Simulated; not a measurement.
# Run report: CuI, single-point calculation

CuI (8 atoms in the cell), computed with DFT PBE, scalar-relativistic, plane waves, PAW, no spin polarisation.

The structure derives from a Materials Project entry.

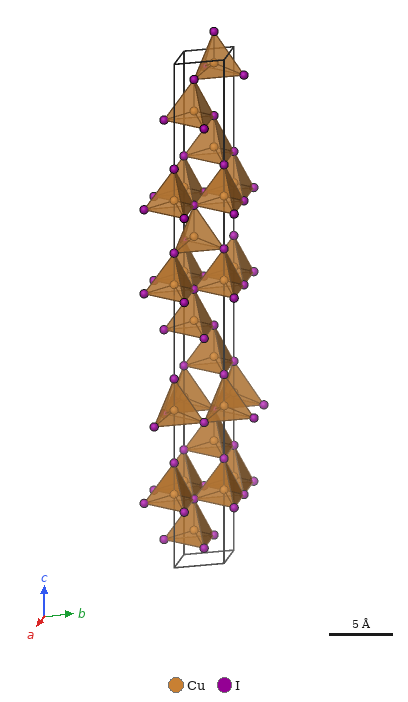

The input geometry (polyhedral view of the cell 3 times as large as that of the calculation, set on its symmetry axes, seen slightly off an axis; polyhedra are completed across the faces of the cell). An atom can appear more than once, as a periodic image.

## Key numbers

```json
{"quantity": "outcome", "value": "converged"}
{"quantity": "space group (tolerance 0.01 Å)", "value": "R3m (160)"}
{"quantity": "electrons treated", "value": "144"}
{"quantity": "free energy", "value": "−56553.4278 eV"}
{"quantity": "Fermi energy", "value": "9.098 eV"}
{"quantity": "gap on the k-point mesh", "value": "1.20 eV"}
{"quantity": "largest force (length of the vector)", "value": "0.019 eV/Å"}
{"quantity": "hardware", "value": "2 threads of Arm Neoverse N1, 98 GiB of memory available, shared host"}
{"quantity": "wall time", "value": "10 min (CPU time 21 min)"}
{"quantity": "peak memory", "value": "2.6 GiB"}
```

## Remarks

The program warns: the k-point mesh lowers the symmetry that the run can use.

## Input file
```yaml
crystal:
  lattice:
    - [-2.123715401, 3.6783829752, 0.0]
    - [-4.247430802, 0.0, 0.0]
    - [-2.123715401, 1.2261276584, 13.9392514541]
  atoms:
    - { symbol: Cu, position: [0.27027428, 0.27027428, 0.18917716] }
    - { symbol: Cu, position: [0.43754829, 0.43754829, 0.68735513] }
    - { symbol: Cu, position: [0.68704506, 0.68704506, 0.93886482] }
    - { symbol: Cu, position: [0.8538878, 0.8538878, 0.4383366] }
    - { symbol: I, position: [0.20822168, 0.20822168, 0.37533496] }
    - { symbol: I, position: [0.37514333, 0.37514333, 0.87457001] }
    - { symbol: I, position: [0.62485758, 0.62485758, 0.12542726] }
    - { symbol: I, position: [0.79182098, 0.79182098, 0.62453706] }
basis:
  ecutwfc: 420
  fft_grid_basis: typed
kpoints:
  mp_grid: { grid: [9, 9, 8] }
hamiltonian:
  xc: pbe
  pseudopotentials: { kind: paw }
scf:
  occupations: { method: gaussian, width: 0.05 }
  n_extra_bands: 8
output:
  forces: true
  stress: false
  eigenvalues: true
  bader: false
  write_density: false
  volumetric_format: npy
  band_densities:
    - { e_range: [-1.2, -0.59] }
    - { e_range: [0.59, 1.2] }
    - { e_range: [-2.72, -0.57] }
    - { e_range: [-6.39, -4.26] }
    - { e_range: [-14.79, -13.94] }
  dos:
    e_range: [-30, 8]
    de: 0.02
    method: { smearing: { sigma: 0.03, scheme: gaussian } }
    projected: { site_lists: { Cu: [Cu], I: [I] } }
checkpoint:
  read: start.run
  write: ck
  compress: false
  write_wavefunctions: false
  write_every: 100000
```

Launched with:
```bash
dft run input.yaml --threads 2 --pin off --max-ram 4096MiB --backend cpu --events-out ev --progress --plain --runs-dir out
```

## The program's output
```
Warning: crystal.symmetry: narrowed to the stabiliser of the k-point mesh — unitary ops 6 → 2; excluded 4 operations that carry a point of the 9×9×8 mesh (shift [0, 0, 0]) off the mesh (the run samples exactly the mesh kpoints.mp_grid names, as under crystal.symmetry.detect: false, and its converged state has the mesh's symmetry, not the crystal's; ε∞, the Born charges and the force constants of a linear response (`dielectric:` by the response, `phonons.method: dfpt`) are averaged over those of the crystal's operations that the state keeps within a tolerance, where `mesh_tensors`, `unaveraged_element` or `gamma_mean_max_change_ev_ang2` stands beside them; a row that `dielectric.field_direction` solves alone is averaged likewise, with nothing beside; a Γ-centred mesh of equal divisions is mapped onto itself by every operation and keeps the whole group, as does a half-shifted one under kpoints.further_shifts: images)
scf.n_extra_bands = 8 over 72 filled bands (N_el = 144.0): the run solves 80 bands
Engine: dft, aarch64-unknown-linux-gnu
Pseudopotentials: kind: paw
Pseudopotential: Cu, paw, valence charge 19, recommended cutoff 420 eV (normal), Cu.paw
Pseudopotential: I, paw, valence charge 17, recommended cutoff 420 eV (normal), I.paw
Functional definition: PBE
  parameter kappa = 0.804
  parameter beta = 0.06672455060314922
  exchange = pbe_x(kappa = kappa, mu = beta*pi^2/3)
  correlation = pbe_c(beta = beta)
Crystal: 8 atoms, lattice volume = 217.782 Å³
Basis set: ecut = 420 eV, 4271 PW (Γ), exchange–correlation on 60×60×192 points (8 copies of the dense FFT grid, shifted against one another)
Bands: 80, of which v1, the nominal top of the filled ones, is band 72 counted from 1 (71 counted from 0)
Symmetry: 2 space group operations
k-points: 185 of 648 (time reversal used)
Non-local potential: Cu, projectors of the file, l = 0: 3, l = 1: 2, l = 2: 3, l = 3: 1
Non-local potential: I, projectors of the file, l = 0: 2, l = 1: 2, l = 2: 2, l = 3: 2
PAW form: soft (Blöchl's): semilocal exchange-correlation on the pseudo side does not see the compensation charge
PAW one-centre angular grid: Cu, 590 points (default); XC on 64 Gauss nodes
PAW one-centre angular grid: I, 590 points (default); XC on 64 Gauss nodes
Initial density: read from a saved state, or passed on in memory by an earlier SCF of this step, an earlier step, the calling program or the single point that the run made first
Stability of the state it starts from, as read at its close in the unpolarized treatment: not read negative (Ritz values of 1 − χ₀K, real part plus size of imaginary part, from 0.93 to 1.2, by its mixing steps under the symmetry group of the SCF that read it)
Initial wavefunctions: pseudopotential atomic-orbital guess
Functional: x = pbe(κ = 0.804, μ = 0.2195149727645171), c = pbe(β = 0.06672455060314922)
iter 1 solved again at ethr=2.65e-7 eV; its pass at ethr=3.10e-3 eV (dr2=3.82e-4 eV) is discarded
SCF iter   1: F=—  HF=-56553.427945 eV  |F-HF|=—  |Δ(HF+E_count)|=         —  Δρ=2.77e-6  dr2=2.69e-8  ethr=2.65e-7  ⟨swp⟩=3.1  Hψ=96349  notcnv=0
eigensolver tolerance schedule: the retry pair's looser diagonalisation over-reported the residual by 14187.02 of it (diagonalisation noise at an unbounded share of the residual, at the tolerance the schedule requests for it); recorded, not acted on — ethr = c·dr2/N_el stays at c = 1.0e-1
preconditioner: auto → Resta (q_TF=auto, 2.547 Å⁻¹)  ε∞=8.7  [insulator: Δε(μ)=1.204 eV  Ē_g=7.687 eV  σ=0.050 eV  W_gap=1.00  n_scr=58 (ndim 8)  ℏωp=21.4 eV  f_vac=0.169  D(μ)=0.00/eV (n_scr^D=0)  ε∞_Penn≈8.7]
SCF iter   2: F=—  HF=-56553.427766 eV  |F-HF|=—  |Δ(HF+E_count)|=   1.80e-4  Δρ=2.18e-6  dr2=1.06e-8  ethr=1.87e-11  ⟨swp⟩=8.6  Hψ=69532  notcnv=0
SCF iter   3: F=-56553.427766 eV  HF=-56553.427766 eV  |F-HF|=4.88e-9  |Δ(HF+E_count)|=   4.30e-9  Δρ=1.59e-6  dr2=6.71e-9  ethr=7.35e-12  ⟨swp⟩=1.1  Hψ=43341  notcnv=0
SCF 1 converged in 3 iterations: F = -56553.427766 eV  dr2 = 6.71e-9
  greatest PAW one-centre occupation: 1.000 electrons in one spin orbital (limit 2), on the Cu atom at site 2 (counted from 0), in its partial waves of l = 0
NSCF: frozen V_eff on 185 k-points
SCF converged after 3 iterations
Free energy (F): -56553.427766 eV
Harris-Foulkes:  -56553.427766 eV  (|F-HF|=4.88e-9)
Internal energy: -56553.427766 eV  (E = F + TS)
E sigma→0 (E₀):  -56553.427766 eV
Fermi energy:    9.097578 eV
--- Per-component energies (eV) ---
  E_band       = -3432.957217
  E_kinetic    = 1959.235720
  E_local      = -30292.276123  (includes V_loc(G=0)·N_el)
  E_nonlocal   = 1252.748098
  E_hartree    = 14090.183178
  E_xc         = -862.119722
  E_vxc        = -965.802525  (∫ρ·V_xc dr)
  E_paw        = -25967.663447  (= ΣΔE_a)
  E_vpaw       = -3567.239926  (= ΣTr[D̂ρ^β])
  E_aug_tail   = 0.001257  (compensation charges beyond the density's cutoff)
  E_ewald      = -16733.536727
  E_smearing   = -0.000000  (= −TS)
  E_closure    = 0.000000  (closes the sum)
  Σ components = -56553.427766   (vs F -56553.427766, Δ=0.00e0)
--- Forces (eV/Å), atoms counted from 1 ---
  atom   1  Cu     0.00000009    -0.00000005    -0.01210972
  atom   2  Cu     0.00000009    -0.00000005     0.00521848
  atom   3  Cu    -0.00000002     0.00000001    -0.01904734
  atom   4  Cu     0.00000006    -0.00000004    -0.01839495
  atom   5  I     -0.00000009     0.00000005     0.00265160
  atom   6  I      0.00000002    -0.00000001     0.01589778
  atom   7  I     -0.00000008     0.00000005     0.00837753
  atom   8  I     -0.00000007     0.00000004     0.01741080
  max |Σ_I F_I| component: 4.20e-6 eV/Å
--- Band table (eV; the first three rows and the last of 185) ---
  k-point 0: bands = ["-103.0966", "-103.0860", "-103.0828", "-103.0647", "-60.5110", "-60.5087", "-60.5087", "-60.5006", "-60.5002", "-60.5002", "-60.4962", "-60.4935", "-60.4935", "-60.4806", "-60.4764", "-60.4764", "-37.3217", "-37.3200", "-37.3200", "-37.3169", "-37.3155", "-37.3155", "-37.3150", "-37.3150", "-37.3105", "-37.3105", "-37.3053", "-37.3025", "-37.3025", "-37.2977", "-37.2977", "-37.2844", "-37.2816", "-37.2816", "-37.2768", "-37.2768", "-5.6607", "-5.3923", "-5.3816", "-5.0746", "2.7341", "3.6954", "3.7035", "4.7278", "4.7376", "4.7376", "4.7543", "4.7543", "4.7790", "4.7790", "4.8030", "4.8030", "6.5194", "6.5194", "6.5353", "6.5353", "6.5454", "6.5454", "6.5988", "6.5988", "6.6128", "7.1525", "7.1553", "7.7490", "7.7490", "8.0973", "8.0973", "8.0990", "8.0990", "8.4564", "8.4950", "8.4950", "9.6986", "10.6045", "10.8308", "10.8469", "13.3408", "13.3408", "13.4049", "13.8090"]
  k-point 1: bands = ["-103.0966", "-103.0860", "-103.0828", "-103.0647", "-60.5110", "-60.5087", "-60.5087", "-60.5006", "-60.5002", "-60.5002", "-60.4962", "-60.4935", "-60.4935", "-60.4806", "-60.4764", "-60.4764", "-37.3217", "-37.3200", "-37.3200", "-37.3169", "-37.3155", "-37.3155", "-37.3150", "-37.3150", "-37.3105", "-37.3105", "-37.3053", "-37.3025", "-37.3025", "-37.2977", "-37.2977", "-37.2844", "-37.2816", "-37.2816", "-37.2768", "-37.2768", "-5.6559", "-5.4427", "-5.3296", "-5.0810", "2.7522", "3.5069", "3.8946", "4.7075", "4.7375", "4.7375", "4.7544", "4.7544", "4.7789", "4.7789", "4.8030", "4.8030", "6.5183", "6.5183", "6.5340", "6.5340", "6.5484", "6.5484", "6.5982", "6.5982", "6.6214", "7.0283", "7.2964", "7.7554", "7.7554", "8.0275", "8.0275", "8.1707", "8.1707", "8.3888", "8.4867", "8.4867", "9.7769", "10.6087", "10.8154", "10.8310", "13.3505", "13.3505", "13.3836", "13.6706"]
  k-point 2: bands = ["-103.0966", "-103.0859", "-103.0828", "-103.0647", "-60.5110", "-60.5087", "-60.5087", "-60.5006", "-60.5002", "-60.5002", "-60.4962", "-60.4935", "-60.4935", "-60.4806", "-60.4764", "-60.4764", "-37.3217", "-37.3200", "-37.3200", "-37.3169", "-37.3155", "-37.3155", "-37.3150", "-37.3150", "-37.3105", "-37.3105", "-37.3053", "-37.3025", "-37.3025", "-37.2977", "-37.2977", "-37.2844", "-37.2816", "-37.2816", "-37.2768", "-37.2768", "-5.6415", "-5.4945", "-5.2735", "-5.0998", "2.8058", "3.3241", "4.0847", "4.6477", "4.7372", "4.7372", "4.7547", "4.7547", "4.7788", "4.7788", "4.8031", "4.8031", "6.5157", "6.5157", "6.5325", "6.5325", "6.5540", "6.5540", "6.5967", "6.5967", "6.6472", "6.9192", "7.4561", "7.7745", "7.7745", "7.9610", "7.9610", "8.2263", "8.2423", "8.2423", "8.4622", "8.4622", "9.9680", "10.6203", "10.7593", "10.7914", "13.3265", "13.3789", "13.3789", "13.4460"]
  k-point 184: bands = ["-103.0966", "-103.0860", "-103.0828", "-103.0647", "-60.5110", "-60.5088", "-60.5087", "-60.5006", "-60.5003", "-60.5002", "-60.4962", "-60.4935", "-60.4935", "-60.4805", "-60.4765", "-60.4764", "-37.3214", "-37.3201", "-37.3198", "-37.3166", "-37.3156", "-37.3152", "-37.3151", "-37.3148", "-37.3105", "-37.3102", "-37.3050", "-37.3027", "-37.3023", "-37.2977", "-37.2973", "-37.2841", "-37.2818", "-37.2815", "-37.2768", "-37.2764", "-5.0359", "-5.0147", "-4.9086", "-4.8842", "2.8024", "2.8186", "3.0396", "3.2213", "4.0702", "4.2722", "4.4724", "4.5248", "4.5631", "4.6382", "4.7644", "4.7951", "6.4530", "6.4684", "6.5285", "6.5421", "6.5529", "6.5764", "6.5863", "6.6010", "6.6386", "6.6431", "6.6862", "6.7157", "6.8674", "6.9185", "7.0644", "7.0967", "7.3016", "7.4083", "7.5492", "7.6129", "11.1201", "11.2269", "11.8106", "11.8780", "12.2725", "12.7300", "13.3567", "13.6023"]
--- Band densities, each state counted as filled ---
  window                                       electrons  max residual (eV)  cut levels
  e_range: [-1.2, -0.59]                        1.959877             2.0e-6           0
  e_range: [0.59, 1.2]                          0.058642             2.1e-6           0
  e_range: [-2.72, -0.57]                      40.000000             2.2e-6           0
  e_range: [-6.39, -4.26]                      24.000000             2.4e-6           0
  e_range: [-14.79, -13.94]                     8.000000             7.8e-7           0
```
